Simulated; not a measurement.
Run report: CH6BClSn, single-point calculation

CH6BClSn, computed with RKS r2SCAN-D4/def2-TZVPP.

The geometry comes from this level: PBE0-D4/def2-TZVP. Figures and captions count atoms from 1; the log counts them from 0 in places.

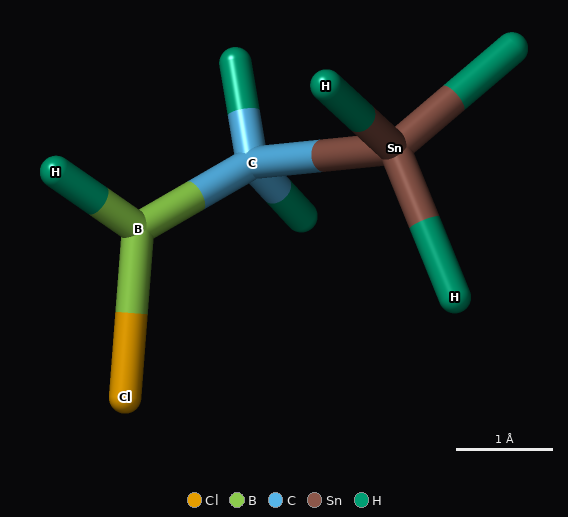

**Figure 1.** The structure (stick view, seen at a tilt). Sticks mark near contacts. Bond lengths as drawn: B–C 1.52 Å, B–Cl 1.76 Å, B–H 1.19 Å, C–H 1.09 Å, C–Sn 2.18 Å and H–Sn 1.70 to 1.71 Å.

**Input**
```yaml
crystal:
  periodic: [false, false, false]
  atoms:
    - {symbol: Cl, position_ang: [-1.958496, 1.468929, -1.282235]}
    - {symbol: B, position_ang: [-1.218637, 0.952410, 0.231435]}
    - {symbol: C, position_ang: [0.291660, 0.843828, 0.364299]}
    - {symbol: Sn, position_ang: [0.747777, -1.198696, -0.260148]}
    - {symbol: H, position_ang: [-1.974979, 0.634662, 1.099486]}
    - {symbol: H, position_ang: [0.665431, 0.891364, 1.388365]}
    - {symbol: H, position_ang: [0.885224, 1.464611, -0.308146]}
    - {symbol: H, position_ang: [0.540353, -1.319602, -1.945937]}
    - {symbol: H, position_ang: [-0.269182, -2.304109, 0.546407]}
    - {symbol: H, position_ang: [2.373948, -1.484599, 0.169475]}
basis:
  gaussian: {orbitals: def2-TZVPP}
hamiltonian: {xc: r2scan, dispersion: d4}
output: {forces: true, orbitals: {seedname: orbitals}}
```

Launched with:
```bash
dft run in.yaml --threads 4 --pin off --events-out ev --progress --plain --max-ram 10444MiB
```

**Output**
```
Functional definition: r2SCAN
  name "r2SCAN"
  cite "Furness, Kaplan, Ning, Perdew & Sun, J. Phys. Chem. Lett. 11, 8208 (2020) doi:10.1021/acs.jpclett.0c02405"
  cite "Furness, Kaplan, Ning, Perdew & Sun, J. Phys. Chem. Lett. 11, 9248 (2020) doi:10.1021/acs.jpclett.0c03077"
  parent r2scan
  parameter k0 = 0.174
  parameter k1 = 0.065
  parameter a1 = 4.9479
  exchange = r2scan_x(k0 = k0, k1 = k1, a1 = a1)
  correlation = r2scan_c
1385 factors; their error is unknown
mean field evaluation 1: about -20157.4829 eV, gradient 6.3e1 eV
mean field evaluation 2: about -20138.9104 eV, gradient 9.6e1 eV
mean field evaluation 4: about -20167.0081 eV, gradient 6.1e0 eV
mean field evaluation 8: about -20167.0730 eV, gradient 4.3e-1 eV
mean field evaluation 16: about -20167.0732 eV, gradient 5.2e-5 eV
mean field -20167.07317484 eV, -741.1262694422 hartree, gradient 5.3e-5 eV, S^2 0.000000; 0 other end points of the search recorded, 0 dependent functions left out
the calculation of the forces begins
reference -20167.07319094 eV, -741.1262700339 hartree; 28, 28 occupied and 210, 210 virtual orbitals, 1385 factors
Total energy: -20167.12812616 eV, -741.1282888661 hartree
Atom 0 at    -1.958496     1.468929    -1.282235 Å, force    -0.047094     0.035211    -0.103001 eV/Å
Atom 1 at    -1.218637     0.952410     0.231435 Å, force    -0.000250    -0.044393     0.116920 eV/Å
Atom 2 at     0.291660     0.843828     0.364299 Å, force    -0.000575     0.084529     0.030970 eV/Å
Atom 3 at     0.747777    -1.198696    -0.260148 Å, force     0.024482    -0.080477    -0.022610 eV/Å
Atom 4 at    -1.974979     0.634662     1.099486 Å, force     0.017489     0.006035    -0.019076 eV/Å
Atom 5 at     0.665431     0.891364     1.388365 Å, force     0.008757    -0.008498    -0.018520 eV/Å
Atom 6 at     0.885224     1.464611    -0.308146 Å, force     0.002363    -0.017418     0.007887 eV/Å
Atom 7 at     0.540353    -1.319602    -1.945937 Å, force    -0.000077     0.006911     0.015052 eV/Å
Atom 8 at    -0.269182    -2.304109     0.546407 Å, force     0.007534     0.014648    -0.004842 eV/Å
Atom 9 at     2.373948    -1.484599     0.169475 Å, force    -0.012629     0.003452    -0.002781 eV/Å
Dipole moment:     0.335799    -0.112270     0.163655 e Å
```

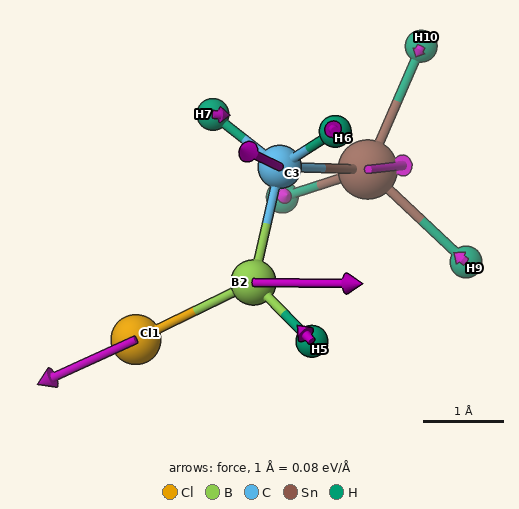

**Figure 2.** Forces on the atoms as pink arrows (ball-and-stick view, seen at a tilt; atoms are numbered from 1 in the order of the input). The largest act on B2 (0.13 eV/Å); Cl1 (0.12 eV/Å); C3 (0.09 eV/Å); Sn4 (0.09 eV/Å). The geometry is not a stationary point of this energy.

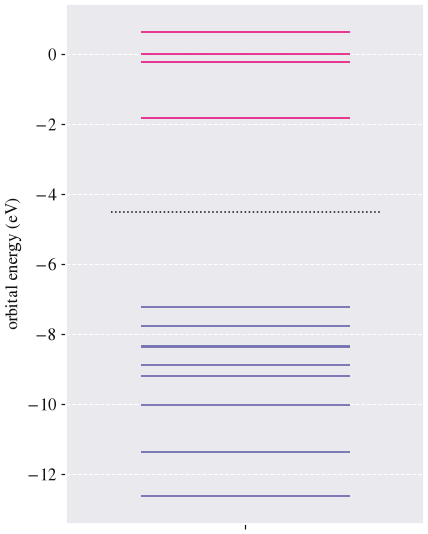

**Figure 3.** Orbital energies near the frontier; the dotted line parts filled from empty levels, and levels within 0.02 eV of each other stand side by side. Highest filled −7.22 eV, lowest empty −1.82 eV, 5.40 eV apart.

**Key numbers**

| quantity | value |
| --- | --- |
| outcome | converged |
| total energy | −20167.1281 eV |
| mean-field energy | −20167.0732 eV |
| dispersion energy | −0.0549 eV |
| SCF solution under orbital rotations | stable |
| HOMO | −7.22 eV |
| LUMO | −1.82 eV |
| largest force (length of the vector) | 0.125 eV/Å |
| dipole moment | 1.87 D |
| hardware | 4 threads of Arm Neoverse V1, 23 GiB of memory available, shared host |
| wall time | 4.5 s (CPU time 16 s) |
| peak memory | 0.34 GiB |
